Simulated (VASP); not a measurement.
# Band-edge properties of BaS, part 5 of 8

Wanted: where the band edges of BaS lie, how heavy the carriers are and how strain moves the gap. The start is a cell from a database of measured crystal structures.

VASP 6.6.1, plane waves and PAW; the level of theory is named at each step.

So far, least gap on mesh and path (eV): step 3 (bands on a dense mesh, PBE) 2.11; step 5 (bands with spin-orbit coupling, PBE, spin-orbit coupling) 2.06.

## (7) Dielectric tensor, Born charges and zone-centre modes (continued)

Level of this step: PBE; plane waves and PAW (Ba_sv, S) (VASP).

Born effective charge (e), principal values of the symmetric part by kind of site:

```csv
atom,atoms with these values,low,middle,high,mean
Ba1,1,2.62,2.62,2.62,2.62
S2,1,-2.62,-2.62,-2.62,-2.62
```

In full for Ba1:

```
2.62 0.00 0.00
0.00 2.62 0.00
0.00 0.00 2.62
```

Infrared lines, with heights relative to the strongest:

```csv
position (cm⁻¹),lines merged,"squared mode dipole, relative"
149,3,100
```

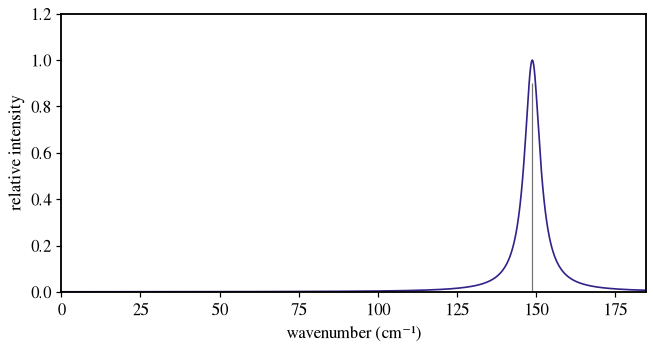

The infrared spectrum, broadened with Lorentzians of width 6 cm⁻¹; bars mark the lines.

Transverse limit, no LO-TO splitting. Modes at Γ, with each element's share of the kinetic energy:

```
mode  frequency (cm⁻¹)  symmetry      IR  Ba %  S %
   1               0.0  acoustic  1.1e-8    81   19
   2               0.0  acoustic  1.1e-8    81   19
   3               0.0  acoustic  1.1e-8    81   19
   4             148.9       T1u    0.26    19   81
   5             148.9       T1u    0.26    19   81
   6             148.9       T1u    0.26    19   81
```

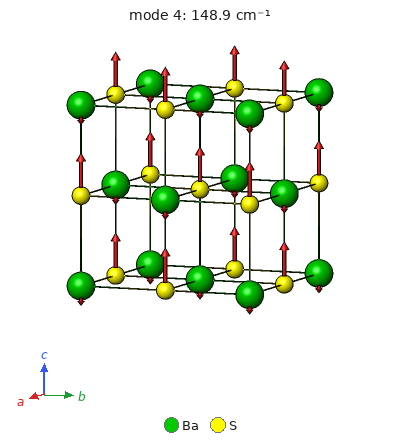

Displacement patterns of mode 4 at Γ; arrows are exaggerated. Some periodic images of atoms are drawn too.

## (8) Bands on the mesh of the strain series

The unstrained gap is taken on the mesh of the strained cells, so that mesh errors cancel.

File INCAR:

```
SYSTEM = BaS
PREC = Accurate
ENCUT = 400
EDIFF = 1E-06
NELM = 100
ISMEAR = 0
SIGMA = 0.02
LREAL = .FALSE.
ALGO = Normal
GGA = PE
NBANDS = 20
LORBIT = 11
LWAVE = .FALSE.
LCHARG = .FALSE.
KPAR = 4
ISIF = 2
```

File POSCAR:

```
BaS
1.0
    0.0000000000      3.1937500000      3.1937500000
    3.1937500000      0.0000000000      3.1937500000
    3.1937500000      3.1937500000      0.0000000000
Ba S
1 1
Direct
    0.0000000000      0.0000000000      0.0000000000
    0.5000000000      0.5000000000      0.5000000000
```

File KPOINTS:

```
Automatic mesh
0
Gamma
8 8 8
0 0 0
```

File KPOINTS_OPT:

```
Line mode
16
Line-mode
Reciprocal
  0.00000000   0.00000000   0.00000000 GAMMA
  0.50000000   0.00000000   0.50000000 X

  0.50000000   0.00000000   0.50000000 X
  0.50000000   0.25000000   0.75000000 W

  0.50000000   0.25000000   0.75000000 W
  0.37500000   0.37500000   0.75000000 K

  0.37500000   0.37500000   0.75000000 K
  0.00000000   0.00000000   0.00000000 GAMMA

  0.00000000   0.00000000   0.00000000 GAMMA
  0.50000000   0.50000000   0.50000000 L

  0.50000000   0.50000000   0.50000000 L
  0.62500000   0.25000000   0.62500000 U

  0.62500000   0.25000000   0.62500000 U
  0.50000000   0.25000000   0.75000000 W

  0.50000000   0.25000000   0.75000000 W
  0.50000000   0.50000000   0.50000000 L

  0.50000000   0.50000000   0.50000000 L
  0.37500000   0.37500000   0.75000000 K

  0.62500000   0.25000000   0.62500000 U
  0.50000000   0.00000000   0.50000000 X
```

PAW data sets: Ba_sv and S (PBE family, release 64).

The run is started by

```bash
mpirun -np 4 vasp_std
```

The log of the run:

```text
[... set-up lines as in an earlier step ...]
 entering main loop
       N       E                     dE             d eps       ncg     rms          rms(c)
DAV:   1     0.639784572319E+02    0.63978E+02   -0.56465E+03  1160   0.562E+02
DAV:   2    -0.716156191636E+01   -0.71140E+02   -0.65103E+02  1544   0.132E+02
DAV:   3    -0.106059764817E+02   -0.34444E+01   -0.34158E+01  1484   0.270E+01
DAV:   4    -0.106638122710E+02   -0.57836E-01   -0.57802E-01  1456   0.367E+00
DAV:   5    -0.106653599829E+02   -0.15477E-02   -0.15477E-02  1424   0.519E-01    0.481E+00
DAV:   6    -0.101671789658E+02    0.49818E+00   -0.39450E-01  1324   0.370E+00    0.334E+00
DAV:   7    -0.101691536273E+02   -0.19747E-02   -0.16374E-01  1492   0.184E+00    0.205E+00
DAV:   8    -0.101846570318E+02   -0.15503E-01   -0.22727E-02  1336   0.898E-01    0.386E-01
DAV:   9    -0.101830385715E+02    0.16185E-02   -0.27554E-03  1320   0.307E-01    0.125E-01
DAV:  10    -0.101839118390E+02   -0.87327E-03   -0.11526E-03  1244   0.170E-01    0.243E-02
DAV:  11    -0.101839267444E+02   -0.14905E-04   -0.47607E-05  1464   0.342E-02    0.100E-02
DAV:  12    -0.101839292594E+02   -0.25150E-05   -0.39688E-06  1308   0.968E-03    0.623E-03
DAV:  13    -0.101839296318E+02   -0.37245E-06   -0.15760E-06  1268   0.600E-03
   1 F= -.10183930E+02 E0= -.10183930E+02  d E =-.102684E-30
 Start KPOINTS_OPT (optional k-point list driver)
k-point batch [1-29\160]
       N       E                     dE             ncg
DAV:   1    -0.132364214191E+04   -0.10876E+05     1160
DAV:   2    -0.336839716936E+04   -0.20448E+04     1508
DAV:   3    -0.346561815251E+04   -0.97221E+02     1548
DAV:   4    -0.346706313038E+04   -0.14450E+01     1496
DAV:   5    -0.346709816579E+04   -0.35035E-01     1472
DAV:   6    -0.346709915156E+04   -0.98577E-03     1468
DAV:   7    -0.346709918247E+04   -0.30910E-04     1460
DAV:   8    -0.346709918343E+04   -0.96480E-06      952
[...]
k-point batch [146-160\160]
       N       E                     dE             ncg
DAV:   1     0.522713722394E+04   -0.74897E+04      600
DAV:   2     0.424722481562E+04   -0.97991E+03      772
DAV:   3     0.420226473940E+04   -0.44960E+02      784
DAV:   4     0.420157872010E+04   -0.68602E+00      752
DAV:   5     0.420156026983E+04   -0.18450E-01      772
DAV:   6     0.420155971508E+04   -0.55475E-03      752
DAV:   7     0.420155969669E+04   -0.18390E-04      768
DAV:   8     0.420155969609E+04   -0.60479E-06      584
```

Elapsed: 13 s, on 4 MPI ranks of Intel Xeon 6975P-C (Granite Rapids), shared host; peak memory 0.74 GiB; 49 s of CPU time.

Parts of OUTCAR (step 8):

```text
   k-points           NKPTS =     29   k-points in BZ     NKDIM =     29   number of bands    NBANDS=     20

   NELECT =      16.0000    total number of electrons

 E-fermi :   1.6111

 k-point     1 :       0.0000    0.0000    0.0000
  band No.  band energies     occupation
    ...
      4      -9.6751      2.00000
      5      -8.9072      2.00000
      6       1.4540      2.00000
      7       1.4540      2.00000
      8       1.4540      2.00000
      9       5.0516      0.00000
     10       5.3221      0.00000
     11       5.3221      0.00000
     12       5.3221      0.00000
     13       6.2488      0.00000
    ...

  Total        0.5818840      0.5818840      0.5818840      0.0000000      0.0000000     -0.0000000
  in kB       14.3091640     14.3091640     14.3091640      0.0000000      0.0000000     -0.0000000
  external PRESSURE =      14.3091640 kB  Pullay stress =       0.0000000 kB

 POSITION                                       TOTAL-FORCE (eV/Angst)
 -----------------------------------------------------------------------------------
      0.00000      0.00000      0.00000         0.000000     -0.000000     -0.000000
      3.19375      3.19375      3.19375        -0.000000      0.000000      0.000000
 -----------------------------------------------------------------------------------
    total drift:                               -0.000000      0.000000      0.000000

  FREE ENERGIE OF THE ION-ELECTRON SYSTEM (eV)
  ---------------------------------------------------
  free  energy   TOTEN  =       -10.1839296318 eV

  energy  without entropy=      -10.1839296318  energy(sigma->0) =      -10.18392963

[... 8 parts as in an earlier step ...]

[... 8 further parts left out ...]
```

This step gave:

```
SCF cycles                        : 13
bands                             : 20
irreducible k-points              : 29
free energy (TOTEN)               : -10.18 eV
Fermi energy                      : 1.611 eV
pressure                          : 1.431 GPa
least gap on mesh and path        : 2.107 eV
least direct gap on mesh and path : 2.243 eV
```

The electronic bands at the labelled points (eV, zero at the valence-band top; v1 is the highest filled band, c1 the lowest empty one):

```
    point     v3     v2     v1    c1    c2    c3    c4
        Γ   0.00   0.00   0.00  3.60  3.87  3.87  3.87
        X  -0.52  -0.14  -0.14  2.11  5.93  6.03  7.49
        W  -1.12  -0.49  -0.49  4.29  4.29  6.30  6.88
        K  -0.95  -0.61  -0.54  3.29  5.96  6.60  6.76
        Γ   0.00   0.00   0.00  3.60  3.87  3.87  3.87
        L  -1.94  -1.09  -1.09  5.54  5.69  6.31  6.31
        U  -0.95  -0.61  -0.54  3.29  5.96  6.60  6.76
        W  -1.12  -0.49  -0.49  4.29  4.29  6.30  6.88
        L  -1.94  -1.09  -1.09  5.54  5.69  6.31  6.31
        K  -0.95  -0.61  -0.54  3.29  5.96  6.60  6.76
jump to U  -0.95  -0.61  -0.54  3.29  5.96  6.60  6.76
        X  -0.52  -0.14  -0.14  2.11  5.93  6.03  7.49
```

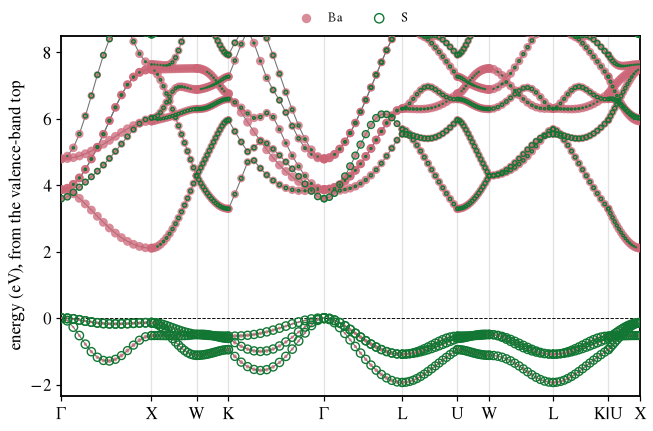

Electronic bands along the path; dots are coloured as in the legend, and their area grows with the weight.

On this path the gap is indirect, 2.11 eV, with the valence top at Γ and the conduction bottom at X. The least direct gap is 2.24 eV.

## (9) Strained cell, atoms relaxed, strain hydrostatic -0.5 %

Strain can move atoms inside the cell where symmetry leaves them free, so a relaxation comes before the gap is read.

Changes to INCAR since step 8:

```diff
@@ -10,3 +10,3 @@
 GGA = PE
-NBANDS = 20
+NBANDS = 14
 LORBIT = 11
@@ -15,2 +15,5 @@
 KPAR = 4
+IBRION = 2
+NSW = 30
 ISIF = 2
+EDIFFG = -0.003
```

File POSCAR:

```
BaS
1.0
    0.0000000000      3.1777812500      3.1777812500
    3.1777812500      0.0000000000      3.1777812500
    3.1777812500      3.1777812500      0.0000000000
Ba S
1 1
Direct
    0.0000000000      0.0000000000      0.0000000000
    0.5000000000      0.5000000000      0.5000000000
```

KPOINTS is that of step 8.

The run is started by

```bash
mpirun -np 4 vasp_std
```

The log of the run:

```text
[... set-up lines as in an earlier step ...]
 entering main loop
       N       E                     dE             d eps       ncg     rms          rms(c)
DAV:   1     0.739472047948E+02    0.73947E+02   -0.59684E+03   812   0.810E+02
DAV:   2    -0.642493303740E+01   -0.80372E+02   -0.73150E+02  1078   0.161E+02
DAV:   3    -0.105693562810E+02   -0.41444E+01   -0.41154E+01  1076   0.394E+01
DAV:   4    -0.106469327310E+02   -0.77576E-01   -0.77542E-01  1036   0.562E+00
DAV:   5    -0.106496558799E+02   -0.27231E-02   -0.27231E-02  1140   0.811E-01    0.491E+00
DAV:   6    -0.101561129158E+02    0.49354E+00   -0.78676E-01   980   0.526E+00    0.340E+00
DAV:   7    -0.101584930447E+02   -0.23801E-02   -0.21308E-01  1066   0.255E+00    0.213E+00
DAV:   8    -0.101713267511E+02   -0.12834E-01   -0.25653E-02   898   0.110E+00    0.216E-01
DAV:   9    -0.101719834747E+02   -0.65672E-03   -0.40876E-03  1052   0.457E-01    0.137E-01
DAV:  10    -0.101727991804E+02   -0.81571E-03   -0.93515E-04   860   0.199E-01    0.418E-02
DAV:  11    -0.101728917644E+02   -0.92584E-04   -0.12329E-04   992   0.668E-02    0.153E-02
DAV:  12    -0.101728953928E+02   -0.36284E-05   -0.72778E-06   956   0.177E-02    0.602E-03
DAV:  13    -0.101728952498E+02    0.14300E-06   -0.32561E-07   742   0.367E-03
   1 F= -.10172895E+02 E0= -.10172895E+02  d E =-.101729E+02
 curvature:   0.00 expect dE= 0.000E+00 dE for cont linesearch  0.000E+00
 trial: gam= 0.00000 g(F)=  0.623E-64 g(S)=  0.000E+00 ort = 0.000E+00 (trialstep = 0.100E+01)
 search vector abs. value=  0.100E-09
 reached required accuracy - stopping structural energy minimisation
```

Wall time 3.4 s (4 MPI ranks); peak memory 0.64 GiB; 11 s of CPU time.

From OUTCAR (step 9):

```text
   ENCUT  =  400.0 eV  29.40 Ry    5.42 a.u.   7.33  7.33  7.33*2*pi/ulx,y,z

   NELECT =      16.0000    total number of electrons

 E-fermi :   1.6389

 k-point     1 :       0.0000    0.0000    0.0000
  band No.  band energies     occupation
    ...
      4      -9.5471      2.00000
      5      -8.8516      2.00000
      6       1.5330      2.00000
      7       1.5330      2.00000
      8       1.5330      2.00000
      9       5.2048      0.00000
     10       5.4024      0.00000
     11       5.4024      0.00000
     12       5.4024      0.00000
     13       6.3451      0.00000
    ...

  Total        0.8686417      0.8686417      0.8686417      0.0000000      0.0000000      0.0000000
  in kB       21.6844918     21.6844918     21.6844918      0.0000000      0.0000000      0.0000000
  external PRESSURE =      21.6844918 kB  Pullay stress =       0.0000000 kB

 POSITION                                       TOTAL-FORCE (eV/Angst)
 -----------------------------------------------------------------------------------
      0.00000      0.00000      0.00000        -0.000000     -0.000000     -0.000000
      3.17778      3.17778      3.17778         0.000000      0.000000      0.000000
 -----------------------------------------------------------------------------------
    total drift:                               -0.000000      0.000000      0.000000

  FREE ENERGIE OF THE ION-ELECTRON SYSTEM (eV)
  ---------------------------------------------------
  free  energy   TOTEN  =       -10.1728952498 eV

  energy  without entropy=      -10.1728952498  energy(sigma->0) =      -10.17289525

[... 5 parts as in an earlier step ...]

[... 12 further parts left out ...]
```

CONTCAR:

```
BaS
   1.00000000000000
     0.0000000000000000    3.1777812499999998    3.1777812499999998
     3.1777812499999998    0.0000000000000000    3.1777812499999998
     3.1777812499999998    3.1777812499999998    0.0000000000000000
  Ba              S
     1     1
Direct
     0.0000000000000000    0.0000000000000000    0.0000000000000000
     0.5000000000000000    0.5000000000000000    0.5000000000000000
```

The forces vanish from the start, and no atom moves.

Numbers from this step:

```
bands                          : 14
free energy (TOTEN)            : -10.17 eV
Fermi energy                   : 1.639 eV
pressure                       : 2.168 GPa
gap on the k-mesh              : 2.081 eV
least direct gap on the k-mesh : 2.209 eV
```

## (10) Bands of the strained cell, strain hydrostatic -0.5 %

The gap is read at the strained, relaxed geometry.

Changes to INCAR since step 9:

```diff
@@ -10,3 +10,3 @@
 GGA = PE
-NBANDS = 14
+NBANDS = 20
 LORBIT = 11
@@ -15,5 +15,2 @@
 KPAR = 4
-IBRION = 2
-NSW = 30
 ISIF = 2
-EDIFFG = -0.003
```

POSCAR is that of step 9.

KPOINTS is that of step 9.

KPOINTS_OPT is that of step 8.

The run is started by

```bash
mpirun -np 4 vasp_std
```

The log of the run:

```text
[... set-up lines as in an earlier step ...]
 entering main loop
       N       E                     dE             d eps       ncg     rms          rms(c)
DAV:   1     0.677589334722E+02    0.67759E+02   -0.56236E+03  1160   0.562E+02
DAV:   2    -0.668763495183E+01   -0.74447E+02   -0.67936E+02  1512   0.131E+02
DAV:   3    -0.105755907299E+02   -0.38880E+01   -0.38562E+01  1508   0.284E+01
DAV:   4    -0.106479280272E+02   -0.72337E-01   -0.72309E-01  1468   0.389E+00
DAV:   5    -0.106496376589E+02   -0.17096E-02   -0.17096E-02  1444   0.510E-01    0.491E+00
DAV:   6    -0.101570874647E+02    0.49255E+00   -0.38845E-01  1308   0.369E+00    0.342E+00
DAV:   7    -0.101584634111E+02   -0.13759E-02   -0.16131E-01  1512   0.184E+00    0.207E+00
DAV:   8    -0.101734311181E+02   -0.14968E-01   -0.21666E-02  1328   0.883E-01    0.357E-01
DAV:   9    -0.101720425065E+02    0.13886E-02   -0.25971E-03  1332   0.303E-01    0.119E-01
DAV:  10    -0.101728858613E+02   -0.84335E-03   -0.11160E-03  1236   0.171E-01    0.211E-02
DAV:  11    -0.101728926012E+02   -0.67399E-05   -0.43712E-05  1448   0.347E-02    0.100E-02
DAV:  12    -0.101728948577E+02   -0.22566E-05   -0.42697E-06  1320   0.996E-03    0.623E-03
DAV:  13    -0.101728951200E+02   -0.26230E-06   -0.14480E-06  1260   0.573E-03
   1 F= -.10172895E+02 E0= -.10172895E+02  d E =-.160770E-20
 Start KPOINTS_OPT (optional k-point list driver)
k-point batch [1-29\160]
       N       E                     dE             ncg
DAV:   1    -0.132357796583E+04   -0.11020E+05     1160
DAV:   2    -0.332080219136E+04   -0.19972E+04     1472
DAV:   3    -0.342045862183E+04   -0.99656E+02     1548
DAV:   4    -0.342187808029E+04   -0.14195E+01     1436
DAV:   5    -0.342191080439E+04   -0.32724E-01     1468
DAV:   6    -0.342191175395E+04   -0.94957E-03     1428
DAV:   7    -0.342191178467E+04   -0.30715E-04     1420
DAV:   8    -0.342191178566E+04   -0.98838E-06     1048
[...]
k-point batch [146-160\160]
       N       E                     dE             ncg
DAV:   1     0.545181615963E+04   -0.73753E+04      600
DAV:   2     0.444346705183E+04   -0.10083E+04      764
DAV:   3     0.439348582294E+04   -0.49981E+02      788
DAV:   4     0.439272402597E+04   -0.76180E+00      744
DAV:   5     0.439270501690E+04   -0.19009E-01      744
DAV:   6     0.439270446366E+04   -0.55323E-03      780
DAV:   7     0.439270444572E+04   -0.17945E-04      752
DAV:   8     0.439270444512E+04   -0.59567E-06      520
```

It took 13 s on 4 MPI ranks; peak memory 0.69 GiB; 49 s of CPU time.

From OUTCAR (step 10):

```text
   NELECT =      16.0000    total number of electrons

 E-fermi :   1.6566

 k-point     1 :       0.0000    0.0000    0.0000
  band No.  band energies     occupation
    ...
      4      -9.5472      2.00000
      5      -8.8516      2.00000
      6       1.5329      2.00000
      7       1.5329      2.00000
      8       1.5329      2.00000
      9       5.2048      0.00000
     10       5.4023      0.00000
     11       5.4023      0.00000
     12       5.4023      0.00000
     13       6.3450      0.00000
    ...

  Total        0.8701041      0.8701041      0.8701041     -0.0000000     -0.0000000      0.0000000
  in kB       21.7209985     21.7209985     21.7209985     -0.0000000     -0.0000000      0.0000000
  external PRESSURE =      21.7209985 kB  Pullay stress =       0.0000000 kB

 POSITION                                       TOTAL-FORCE (eV/Angst)
 -----------------------------------------------------------------------------------
      0.00000      0.00000      0.00000         0.000000      0.000000      0.000000
      3.17778      3.17778      3.17778        -0.000000     -0.000000     -0.000000
 -----------------------------------------------------------------------------------
    total drift:                               -0.000000      0.000000      0.000000

  FREE ENERGIE OF THE ION-ELECTRON SYSTEM (eV)
  ---------------------------------------------------
  free  energy   TOTEN  =       -10.1728951200 eV

  energy  without entropy=      -10.1728951200  energy(sigma->0) =      -10.17289512

[... 9 parts as in an earlier step ...]

[... 8 further parts left out ...]
```

This step gave:

```
bands                             : 20
Fermi energy                      : 1.657 eV
pressure                          : 2.172 GPa
least gap on mesh and path        : 2.081 eV
least direct gap on mesh and path : 2.209 eV
least direct gap at k             : 0.5, 0, 0.5
```

The electronic bands at the labelled points (eV, zero at the valence-band top; v1 is the highest filled band, c1 the lowest empty one):

```
    point     v3     v2     v1    c1    c2    c3    c4
        Γ   0.00   0.00   0.00  3.67  3.87  3.87  3.87
        X  -0.51  -0.13  -0.13  2.08  5.97  6.12  7.58
        W  -1.14  -0.48  -0.48  4.30  4.30  6.37  6.95
        K  -0.96  -0.62  -0.53  3.29  6.01  6.68  6.82
        Γ   0.00   0.00   0.00  3.67  3.87  3.87  3.87
        L  -1.97  -1.12  -1.12  5.59  5.74  6.36  6.36
        U  -0.96  -0.62  -0.53  3.29  6.01  6.68  6.82
        W  -1.14  -0.48  -0.48  4.30  4.30  6.37  6.95
        L  -1.97  -1.12  -1.12  5.59  5.74  6.36  6.36
        K  -0.96  -0.62  -0.53  3.29  6.01  6.68  6.82
jump to U  -0.96  -0.62  -0.53  3.29  6.01  6.68  6.82
        X  -0.51  -0.13  -0.13  2.08  5.97  6.12  7.58
```

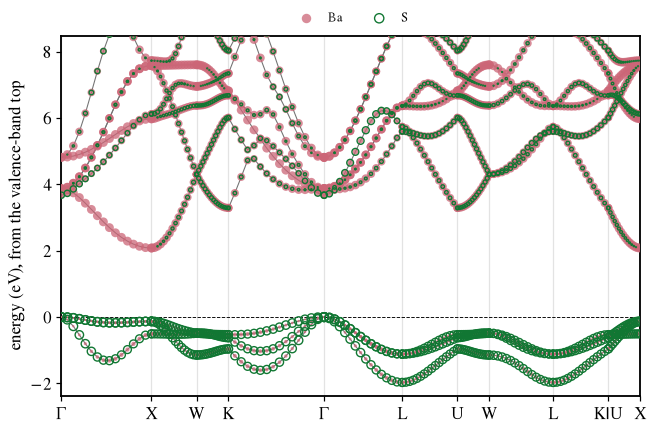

Electronic bands along the path; dots are coloured as in the legend, and their area grows with the weight.

Between step 8 and this run (strain hydrostatic -0.5 %) the value for the least gap on mesh and path moves from 2.11 eV to 2.08 eV.

[end of part 5 of 8]

[Lines on the potential files, build, host, timing and source positions are cut from VASP's logs without a mark.]

[Logs are printed without paths, hosts, clocks, repeated set-up lines and the standing remarks that a program may print on its own settings, such as how far it seeks lower states.]

[Hosts, paths, dates, database ids (printed as entryN), source tags and the programs' standing remarks are cut or masked in the printed files.]

[In band tables of VASP the shares of atoms and orbitals are scaled to a sum of 1 inside the atoms' spheres.]
